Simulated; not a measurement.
# GeH₂Cl₂ (singlet): one geometry, many settings at a displaced geometry (v2)

Aim: run GeH₂Cl₂ (singlet) at one geometry under a spread of methods and options, and see what each costs and gives.

Computed with an electronic-structure code, Gaussian basis. Level: the settings change from run to run.

11 further runs of the same task are left out: 5 that didn't finish, 6 set aside as unsound or not needed.

## (1) The geometry

The geometry is a PBE0/def2-TZVP stationary point (not a proven minimum) with its atoms shifted at random (size 0.100 Å). No spin-orbit coupling is included. The filled d shell of Ge may be among the frozen orbitals whatever the setting's name suggests; the logs give the count.

5 atoms, charge 0, spin multiplicity 1.

Atoms are counted from 1 here; the program's logs count them from 0.

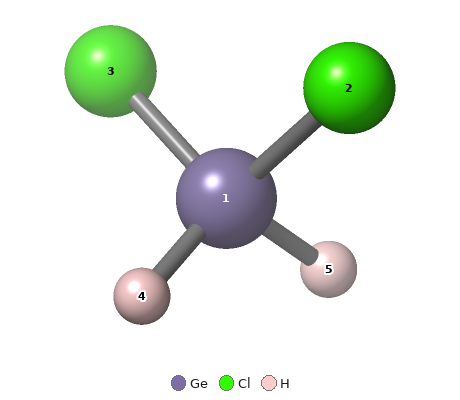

The geometry (germanium purple, chlorine green, hydrogen pink); atoms are numbered from 1 in the order of the file.

## (2) CCSD(T) on UHF/6-31G

The input, in.yaml:

```yaml
crystal:
  periodic: [false, false, false]
  atoms:
    - {symbol: Ge, position_ang: [0.062437, -0.593970, -0.003242]}
    - {symbol: Cl, position_ang: [-0.102438, 0.667222, -1.726819]}
    - {symbol: Cl, position_ang: [-0.025817, 0.634798, 1.735341]}
    - {symbol: H, position_ang: [1.351986, -1.485850, 0.018385]}
    - {symbol: H, position_ang: [-1.340463, -1.504983, -0.084498]}
basis:
  gaussian: {orbitals: 6-31G}
magnetization: {spin_polarized: true, initial_magnetization: 0}
correlation: {method: ccsd_t, electrons: outside_noble_gas}
output: {forces: true}
```

Launch:

```bash
> dft run in.yaml --threads 1 --pin off --events-out ev --progress --plain --max-ram 2393MiB
```

The log of the run:

```text
Functional definition: HF
  name "HF"
  cite "Fock, Z. Phys. 61, 126 (1930) doi:10.1007/BF01340294"
  parent pbe
  exchange = exact_x
  correlation = 0
600 factors; integrals over basis functions are off by at most 4.0e-4 eV
mean field evaluation 1: about -81501.3840 eV, gradient 1.2e1 eV
mean field evaluation 2: about -81501.4550 eV, gradient 1.2e1 eV
mean field evaluation 4: about -81502.6144 eV, gradient 1.2e0 eV
mean field evaluation 8: about -81502.6252 eV, gradient 9.3e-5 eV
mean field evaluation 16: about -81502.5188 eV, gradient 1.1e0 eV
mean field -81502.62518988 eV, -2995.1662312644 hartree, gradient 2.4e-6 eV, S^2 0.000000; 0 other end points of the search recorded, 0 dependent functions left out
24 core orbitals not correlated: weight in the atoms' cores, before any rotation towards them, 0.997 or more for the frozen orbitals, at most 0.002 for the correlated occupied ones
reference -81502.62518988 eV, -2995.1662312644 hartree; 10, 10 occupied and 25, 25 virtual orbitals, 600 factors
second order -3.68713961 eV of doubles, -0.00000000 eV of singles
cycle   1  -4.14336773 eV  change   -4.6e-1 eV  update   7.0e-2
cycle   2  -4.34389311 eV  change   -2.0e-1 eV  update   2.2e-2
cycle   3  -4.38117661 eV  change   -3.7e-2 eV  update   7.4e-3
cycle   4  -4.38201136 eV  change   -8.3e-4 eV  update   1.6e-3
cycle   5  -4.38172257 eV  change    2.9e-4 eV  update   4.9e-4
cycle   6  -4.38171796 eV  change    4.6e-6 eV  update   1.8e-4
cycle   7  -4.38170168 eV  change    1.6e-5 eV  update   4.3e-5
cycle   8  -4.38170328 eV  change   -1.6e-6 eV  update   1.3e-5
cycle   9  -4.38170484 eV  change   -1.6e-6 eV  update   3.9e-6
cycle  10  -4.38170401 eV  change    8.3e-7 eV  update   1.2e-6
perturbative correction -0.08898265 eV, -0.0032700522 hartree
the calculation of the forces begins
Total energy: -81507.09587654 eV, -2995.3305259688 hartree
Atom 0 at     0.062437    -0.593970    -0.003242 Å, force    -1.276402    -3.459340    -0.308012 eV/Å
Atom 1 at    -0.102438     0.667222    -1.726819 Å, force     0.112642     1.195258    -1.708781 eV/Å
Atom 2 at    -0.025817     0.634798     1.735341 Å, force     0.014578     1.227194     1.876963 eV/Å
Atom 3 at     1.351986    -1.485850     0.018385 Å, force    -0.137809     0.323290    -0.072899 eV/Å
Atom 4 at    -1.340463    -1.504983    -0.084498 Å, force     1.286991     0.713598     0.212729 eV/Å
Dipole moment:     0.128502    -0.563887     0.013228 e Å
```

Run time: 17 s. Hardware: 1 thread of Intel Xeon at 2.50GHz, shared host.

From the report: ⟨S²⟩ of the determinant 0.000 (pure singlet: 0.00); correlation -4.4707 eV; T1 0.010; largest double amplitude 0.04.

## (3) HF/cc-pVDZ

in.yaml, as its differences from that of step 2:

```diff
@@ -9,5 +9,6 @@
 basis:
-  gaussian: {orbitals: 6-31G}
-magnetization: {spin_polarized: true, initial_magnetization: 0}
-correlation: {method: ccsd_t, electrons: outside_noble_gas}
-output: {forces: true}
+  gaussian: {orbitals: cc-pVDZ}
+magnetization: {spin_polarized: false}
+hamiltonian: {xc: hf}
+accuracy: high
+output: {orbitals: {seedname: orbitals}}
```

Same command.

The log of the run:

```text
Functional definition: HF
  name "HF"
  cite "Fock, Z. Phys. 61, 126 (1930) doi:10.1007/BF01340294"
  parent pbe
  exchange = exact_x
  correlation = 0
1624 factors; integrals over basis functions are off by at most 4.4e-9 eV
mean field evaluation 1: about -81512.7900 eV, gradient 1.8e1 eV
mean field evaluation 2: about -81512.8017 eV, gradient 1.8e1 eV
mean field evaluation 4: about -81513.9179 eV, gradient 1.3e0 eV
mean field evaluation 8: about -81513.9282 eV, gradient 4.4e-4 eV
mean field -81513.92822718 eV, -2995.5816102240 hartree, gradient 1.7e-8 eV, S^2 0.000000; 0 other end points of the search recorded, 0 dependent functions left out
reference -81513.92822718 eV, -2995.5816102240 hartree; 34, 34 occupied and 39, 39 virtual orbitals, 1624 factors
Total energy: -81513.92822718 eV, -2995.5816102240 hartree
```

It took 8 s on 1 thread of Intel Xeon at 2.50GHz, shared host.

## (4) CCSD on UHF/cc-pVDZ

in.yaml, as its differences from that of step 3:

```diff
@@ -10,5 +10,3 @@
   gaussian: {orbitals: cc-pVDZ}
-magnetization: {spin_polarized: false}
-hamiltonian: {xc: hf}
-accuracy: high
-output: {orbitals: {seedname: orbitals}}
+magnetization: {spin_polarized: true, initial_magnetization: 0}
+correlation: {method: ccsd, electrons: outside_noble_gas, diis_vectors: 4}
```

Same command.

The log of the run:

```text
Functional definition: HF
  name "HF"
  cite "Fock, Z. Phys. 61, 126 (1930) doi:10.1007/BF01340294"
  parent pbe
  exchange = exact_x
  correlation = 0
801 factors; integrals over basis functions are off by at most 1.1e-3 eV
mean field evaluation 1: about -81512.8003 eV, gradient 1.2e1 eV
mean field evaluation 2: about -81512.8044 eV, gradient 1.3e1 eV
mean field evaluation 4: about -81513.9177 eV, gradient 9.4e-1 eV
mean field evaluation 8: about -81513.9279 eV, gradient 2.6e-5 eV
mean field evaluation 16: about -81513.9275 eV, gradient 1.6e-1 eV
mean field -81513.92785037 eV, -2995.5815963765 hartree, gradient 8.5e-7 eV, S^2 0.000000; 0 other end points of the search recorded, 0 dependent functions left out
24 core orbitals not correlated: weight in the atoms' cores, before any rotation towards them, 0.998 or more for the frozen orbitals, at most 0.001 for the correlated occupied ones
reference -81513.92785037 eV, -2995.5815963765 hartree; 10, 10 occupied and 39, 39 virtual orbitals, 801 factors
second order -9.86091687 eV of doubles, -0.00000000 eV of singles
cycle   1  -10.63350183 eV  change   -7.7e-1 eV  update   6.7e-2
cycle   2  -10.88132582 eV  change   -2.5e-1 eV  update   2.1e-2
cycle   3  -10.91886230 eV  change   -3.8e-2 eV  update   7.7e-3
cycle   4  -10.91699364 eV  change    1.9e-3 eV  update   1.7e-3
cycle   5  -10.91640223 eV  change    5.9e-4 eV  update   5.1e-4
cycle   6  -10.91622781 eV  change    1.7e-4 eV  update   1.6e-4
cycle   7  -10.91623913 eV  change   -1.1e-5 eV  update   6.6e-5
cycle   8  -10.91627314 eV  change   -3.4e-5 eV  update   2.1e-5
cycle   9  -10.91629894 eV  change   -2.6e-5 eV  update   7.2e-6
cycle  10  -10.91630354 eV  change   -4.6e-6 eV  update   2.8e-6
Total energy: -81524.84415391 eV, -2995.9827631322 hartree
```

Run time: 11 s. Hardware: 1 thread of Intel Xeon at 2.50GHz, shared host.

From the report: ⟨S²⟩ of the determinant 0.000 (pure singlet: 0.00); correlation -10.9163 eV; T1 0.009; largest double amplitude 0.03.

## (5) CCSD(T) on RHF/cc-pVDZ

in.yaml, as its differences from that of step 4:

```diff
@@ -10,3 +10,5 @@
   gaussian: {orbitals: cc-pVDZ}
-magnetization: {spin_polarized: true, initial_magnetization: 0}
-correlation: {method: ccsd, electrons: outside_noble_gas, diis_vectors: 4}
+magnetization: {spin_polarized: false}
+correlation: {method: ccsd_t, electrons: outside_noble_gas}
+scf: {lower_state_search: off}
+output: {forces: true}
```

The command is unchanged.

The log of the run:

```text
Functional definition: HF
  name "HF"
  cite "Fock, Z. Phys. 61, 126 (1930) doi:10.1007/BF01340294"
  parent pbe
  exchange = exact_x
  correlation = 0
these checks for a lower state are left out or cut short: starts, cluster_reference, orbital_swaps, neighbouring_geometries, increment
801 factors; integrals over basis functions are off by at most 1.1e-3 eV
mean field evaluation 1: about -81512.8003 eV, gradient 1.8e1 eV
mean field evaluation 2: about -81512.8044 eV, gradient 1.8e1 eV
mean field evaluation 4: about -81513.9175 eV, gradient 1.3e0 eV
mean field evaluation 8: about -81513.9279 eV, gradient 4.3e-4 eV
mean field -81513.92785037 eV, -2995.5815963765 hartree, gradient 2.4e-6 eV, S^2 0.000000; 0 other end points of the search recorded, 0 dependent functions left out
24 core orbitals not correlated: weight in the atoms' cores, before any rotation towards them, 0.998 or more for the frozen orbitals, at most 0.001 for the correlated occupied ones
reference -81513.92785037 eV, -2995.5815963765 hartree; 10, 10 occupied and 39, 39 virtual orbitals, 801 factors
second order -9.86091689 eV of doubles, -0.00000000 eV of singles
cycle   1  -10.63350181 eV  change   -7.7e-1 eV  update   6.7e-2
cycle   2  -10.88428455 eV  change   -2.5e-1 eV  update   2.1e-2
cycle   3  -10.91902872 eV  change   -3.5e-2 eV  update   7.6e-3
cycle   4  -10.91699393 eV  change    2.0e-3 eV  update   1.7e-3
cycle   5  -10.91638934 eV  change    6.0e-4 eV  update   4.9e-4
cycle   6  -10.91629508 eV  change    9.4e-5 eV  update   1.6e-4
cycle   7  -10.91629454 eV  change    5.4e-7 eV  update   5.4e-5
cycle   8  -10.91630520 eV  change   -1.1e-5 eV  update   1.6e-5
cycle   9  -10.91630415 eV  change    1.0e-6 eV  update   5.1e-6
perturbative correction -0.23444413 eV, -0.0086156630 hartree
the calculation of the forces begins
Total energy: -81525.07859866 eV, -2995.9913788178 hartree
Atom 0 at     0.062437    -0.593970    -0.003242 Å, force    -1.517342    -1.890431    -0.285726 eV/Å
Atom 1 at    -0.102438     0.667222    -1.726819 Å, force     0.241630     0.253157    -0.363961 eV/Å
Atom 2 at    -0.025817     0.634798     1.735341 Å, force     0.076113     0.286593     0.491995 eV/Å
Atom 3 at     1.351986    -1.485850     0.018385 Å, force    -0.364437     0.468103    -0.079655 eV/Å
Atom 4 at    -1.340463    -1.504983    -0.084498 Å, force     1.564036     0.882577     0.237348 eV/Å
Dipole moment:     0.103747    -0.347960     0.016961 e Å
Checks for a lower state left out: starts, cluster_reference, orbital_swaps, neighbouring_geometries, increment
```

Wall time 15 s (1 thread of Intel Xeon at 2.50GHz, shared host).

From the report: correlation -11.1507 eV; T1 0.009; largest double amplitude 0.03.

## (6) MP2 on RHF/cc-pVDZ

in.yaml, as its differences from that of step 5:

```diff
@@ -11,4 +11,4 @@
 magnetization: {spin_polarized: false}
-correlation: {method: ccsd_t, electrons: outside_noble_gas}
-scf: {lower_state_search: off}
+correlation: {method: mp2, electrons: valence}
+accuracy: high
 output: {forces: true}
```

Same command.

The log of the run:

```text
Functional definition: HF
  name "HF"
  cite "Fock, Z. Phys. 61, 126 (1930) doi:10.1007/BF01340294"
  parent pbe
  exchange = exact_x
  correlation = 0
1624 factors; integrals over basis functions are off by at most 4.4e-9 eV
mean field evaluation 1: about -81512.7900 eV, gradient 1.8e1 eV
mean field evaluation 2: about -81512.8017 eV, gradient 1.8e1 eV
mean field evaluation 4: about -81513.9179 eV, gradient 1.3e0 eV
mean field evaluation 8: about -81513.9282 eV, gradient 4.4e-4 eV
mean field -81513.92822718 eV, -2995.5816102240 hartree, gradient 1.7e-8 eV, S^2 0.000000; 0 other end points of the search recorded, 0 dependent functions left out
19 core orbitals not correlated: weight in the atoms' cores, before any rotation towards them, 1.000 or more for the frozen orbitals, at most 0.000 for the correlated occupied ones
reference -81513.92822718 eV, -2995.5816102240 hartree; 15, 15 occupied and 39, 39 virtual orbitals, 1624 factors
second order -10.37524027 eV of doubles, -0.00000000 eV of singles
the calculation of the forces begins
Total energy: -81524.30346746 eV, -2995.9628932714 hartree
Atom 0 at     0.062437    -0.593970    -0.003242 Å, force    -1.561876    -1.899273    -0.290713 eV/Å
Atom 1 at    -0.102438     0.667222    -1.726819 Å, force     0.262167     0.131160    -0.180454 eV/Å
Atom 2 at    -0.025817     0.634798     1.735341 Å, force     0.085477     0.164762     0.303700 eV/Å
Atom 3 at     1.351986    -1.485850     0.018385 Å, force    -0.523792     0.596103    -0.083129 eV/Å
Atom 4 at    -1.340463    -1.504983    -0.084498 Å, force     1.738024     1.007248     0.250595 eV/Å
Dipole moment:     0.105845    -0.364036     0.017233 e Å
```

It took 23 s on 1 thread of Intel Xeon at 2.50GHz, shared host.

## (7) All runs side by side

Where basis and cores are those of an earlier RCCSDT(Q)/cc-pVDZ run (-81525.1236 eV), and the state is the same kind, the miss against it is given.

```tsv
level	correlated	functions	energy (eV)	from RCCSDT(Q) (meV)	time
CCSD(T) on UHF/6-31G	outside noble gas	59	-81507.0959		17 s
HF/cc-pVDZ		73	-81513.9282	11195.4	8 s
CCSD on UHF/cc-pVDZ	outside noble gas	73	-81524.8442	279.4	11 s
CCSD(T) on RHF/cc-pVDZ	outside noble gas	73	-81525.0786	45.0	15 s
MP2 on RHF/cc-pVDZ	valence	73	-81524.3035		23 s
```

## (8) What came out

```
quantity                     value
    runs                         5
quickest           HF/cc-pVDZ, 8 s
 slowest  MP2 on RHF/cc-pVDZ, 23 s
```

**Reading.** Total energies in different bases, with other cores or another treatment of relativity can't be set against each other. MP2 on RHF/cc-pVDZ took 3 times as long as HF/cc-pVDZ; the jobs differ in more than the method. Among the correlated runs with a miss given, it spans +45 to +279 meV. Hartree-Fock, CASSCF and CASCI lack dynamic correlation by design.
